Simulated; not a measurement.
# CaSe: what the settings do to the optical spectrum, part 2 of 2

Settings are changed, step by step, from a base run on CaSe. The cell comes from an older database entry, whose edges can differ from later determinations, mostly by under a per cent.

DFT, PBE, plane-wave PAW, default files, scalar-relativistic, independent-particle optical response without local fields.

So far. Step 4 (Hybrid HSE06): Against “base functional on a coarse mesh, 7×7×7”: ε∞ goes from 6.14 to 4.90 and the least direct gap goes from 3.00 to 4.05 eV, at 168 times that run's time. Step 5 (Functional LDA): ε∞ goes from 6.14 to 6.45, the least direct gap goes from 2.96 to 2.82 eV, the onset goes from 2.96 to 2.82 eV and the main peak goes from 5.66 to 5.54 eV, at about the same cost.

The database entry behind the starting cell differs from later determinations by our own check (0.1 to 0.3 % short, probably kX units), so it need not match the best structure at ambient conditions.

In doubt: masses and optical values from hybrid runs of this build are listed as unsure, which bears on optical spectra.

### Step 6. Functional r2SCAN (continued)

Level of this step: DFT, r2SCAN, plane-wave PAW, default files, scalar-relativistic, independent-particle optical response without local fields.

The Im ε has structure finer than the step of the table below, so its rows give means over 2 eV, whole bins alone (the curve runs from 0 to 20 eV). Peaks (eV: height): base run 5.7: 9.25, 11.4: 2.52; functional r2SCAN 6.2: 8.28, 12.2: 2.54.

The runs together. The Im ε by photon energy; means over each step:

| photon energy (eV) | base run | functional r2SCAN |
| --- | --- | --- |
| 2 | 0.0523 | 0 |
| 4 | 6.33 | 3.65 |
| 6 | 8.05 | 7.32 |
| 8 | 4.28 | 5.50 |
| 10 | 1.74 | 1.89 |
| 12 | 1.43 | 1.93 |
| 14 | 0.627 | 0.747 |
| 16 | 0.490 | 0.487 |
| 18 | 0.263 | 0.383 |

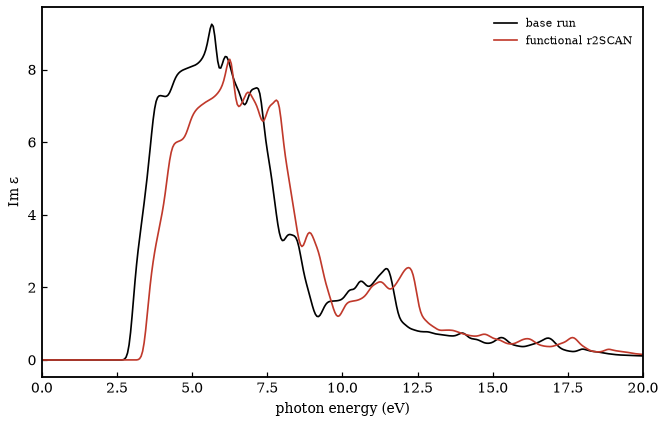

Im ε against photon energy.

ε∞ goes from 6.14 to 5.34, the least direct gap goes from 2.96 to 3.44 eV, the onset goes from 2.96 to 3.44 eV and the main peak goes from 5.66 to 6.24 eV, at 1.5 times the base run's time.

### Step 7. Static response with local fields, r2SCAN

A static field by perturbation theory: the induced potential is included, and the Born charges come with it.

This step: DFT, r2SCAN, plane-wave PAW, default files, scalar-relativistic, static field response by perturbation theory with local fields.

input.yaml reads:

```yaml
crystal:
  lattice:
    - [0.0, 2.956, 2.956]
    - [2.956, 0.0, 2.956]
    - [2.956, 2.956, 0.0]
  atoms:
    - { symbol: Se, position: [0.5, 0.5, 0.5] }
    - { symbol: Ca, position: [0.0, 0.0, 0.0] }
kpoints:
  mp_grid: { grid: [7, 7, 7] }
scf:
  occupations: { method: fixed }
hamiltonian:
  xc: r2scan
  pseudopotentials: { kind: paw }
dielectric: {}
```

Run with:

```
$ dft run input.yaml --threads 4 --pin off --max-ram 8192MiB --backend cpu --events-out ev --progress --plain --runs-dir out
```

Numbers of over 12 decimals in the logs are rounded to 6 here.

Log:

```text
[...]
Crystal: 2 atoms, lattice volume = 51.659 Å³
Basis set: ecut = 500 eV, 1363 PW (Γ), exchange–correlation on 128×128×128 points (64 copies of the dense FFT grid, shifted against one another)
Bands: 17, of which v1, the nominal top of the filled ones, is band 13 counted from 1 (12 counted from 0)
[...]
k-points: 40 of 343 (irreducible under 8 space group operations, time reversal used)
[...]
SCF 1 converged in 8 iterations: F = -7304.447856 eV  dr2 = 4.39e-12
[...]
DFPT response loops at Γ: preconditioner auto → none (the input reference at scf.mixing.eps_inf says where Resta's filter doesn't serve); β = 0.50; Broyden in place of MSR1
[...]
Bands: 14, of which v1, the nominal top of the filled ones, is band 13 counted from 1 (12 counted from 0)
k-points: 60 of 512 (irreducible under 12 space group operations)
[...]
SCF 1 converged in 3 iterations: F = -7304.444410 eV  dr2 = 7.75e-8
[...]
SCF converged after 8 iterations
Free energy (F): -7304.447856 eV
[...]
Fermi energy:    6.833910 eV
[...]
ε∞ (high-frequency dielectric tensor):
[...]
solved inside a basis spanned on kpoints, on 8×8×8 k-points, its susceptibility summed on 12×12×12: ε∞ is read to err by 1.3e-2, Z* by 1.7e-2 e (field_mesh: kpoints solves on kpoints); Z* is corrected for what the basis lacks
```

Run time: 10 s. Hardware: 4 threads of AMD EPYC 9R45 (Zen 5), shared host; peak memory 0.98 GiB; 37 s of CPU time.

Numbers from this step:

| Item | Value |
| --- | --- |
| electronic dielectric constant ε∞, mean over x, y and z (by symmetry where fewer were run) | 5.104 |

ε∞ with local fields:

```
5.10 0.00 0.00
0.00 5.10 0.00
0.00 0.00 5.10
```

Diagonal elements. Born, by row:

| atom | Z*xx (e) | Z*yy (e) | Z*zz (e) |
| --- | --- | --- | --- |
| Se1 | -2.329 | -2.329 | -2.329 |
| Ca2 | 2.329 | 2.329 | 2.329 |

The ε∞ with local fields is isotropic, 5.10.

### Step 8. Runs side by side

Missteps, static runs and runs along another axis are left out of this table.

Times are for 4 threads of AMD EPYC 9R45 (Zen 5), shared host. The runs compared:

| no. | run | electronic dielectric constant ε∞, mean over x, y and z (by symmetry where fewer were run) | least direct gap on the mesh (eV) | time | memory (GiB) |
| --- | --- | --- | --- | --- | --- |
| 1 | spectrum | 6.143 | 2.964 | 2.4 s | 0.73 |
| 2 | base functional on a coarse mesh, 7×7×7 (k not converged) | 6.143 | 2.998 | 0.68 s | 0.38 |
| 3 | hybrid HSE06 (k not converged) | 4.899 | 4.053 | 1.9 min | 1.2 |
| 4 | functional LDA | 6.453 | 2.819 | 2.4 s | 0.72 |
| 5 | functional r2SCAN | 5.337 | 3.442 | 3.6 s | 0.87 |

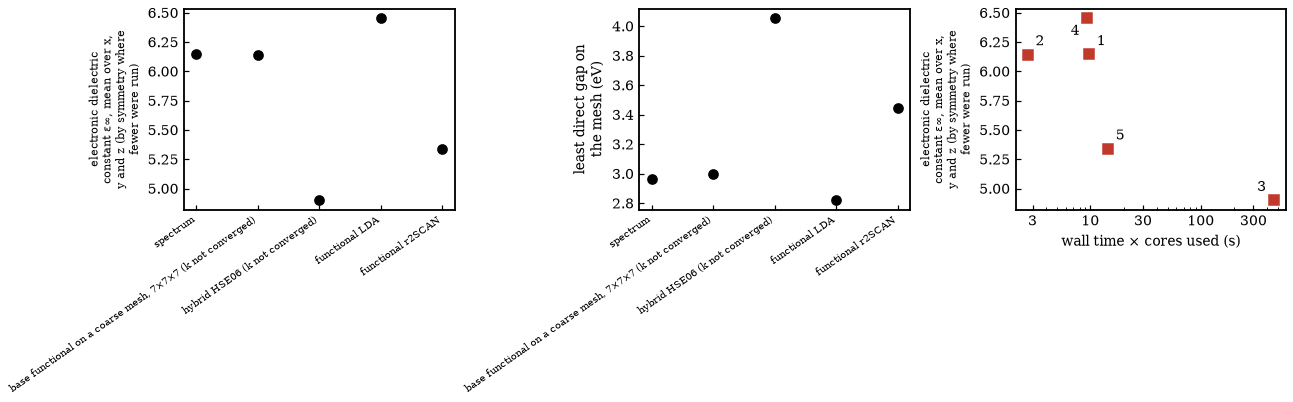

The series as plots; the last panel sets the first result against cost, with the runs numbered as in the table.

### Step 9. Results

```json
{"electronic dielectric constant ε∞, mean over x, y and z (by symmetry where fewer were run) (independent particles)": "6.14", "absorption onset, first axis (α over 10⁴ cm⁻¹, or the direct gap if that lies higher)": "2.96 eV", "main peak of Im epsilon, first axis": "5.66 eV", "centre of weight of the strongest loss peak in the window, first axis": "15.5 eV", "photocurrent from vertical transitions in a film 500 nm thick on a perfect mirror (two passes), AM1.5G, no front reflection, all carriers collected": "2.06 mA/cm²", "electronic dielectric constant ε∞, mean over x, y and z (by symmetry where fewer were run) (static response with local fields, r2SCAN)": "5.10"}
```

In words: ε∞ moves most in “hybrid HSE06, against base functional on a coarse mesh, 7×7×7” (-20 %), “functional r2SCAN” (-13 %) and “functional LDA” (+5 %). Lines 0.15 eV wide carry a tail of absorption under the direct gap, past the threshold already at 2.85 eV. Across the runs of step 8 the electronic dielectric constant ε∞, mean over x, y and z (by symmetry where fewer were run) runs from 4.90 (hybrid HSE06 (k not converged)) to 6.45 (functional LDA), while the wall time spans a factor of 168. In the base spectrum excitons and phonon-assisted transitions are missing, and so are local fields; PBE gaps are as a rule too small, which pulls the onset down and ε∞ up. In the base run ε includes the program's bounded estimate of what the bands above those summed add.

[Logs are printed without paths, hosts, clocks, repeated set-up lines and the standing remarks that a program may print on its own settings, such as how far it seeks lower states.]

[Hosts, paths, dates, database ids (printed as entryN), source tags and the programs' standing remarks are cut or masked in the printed files.]
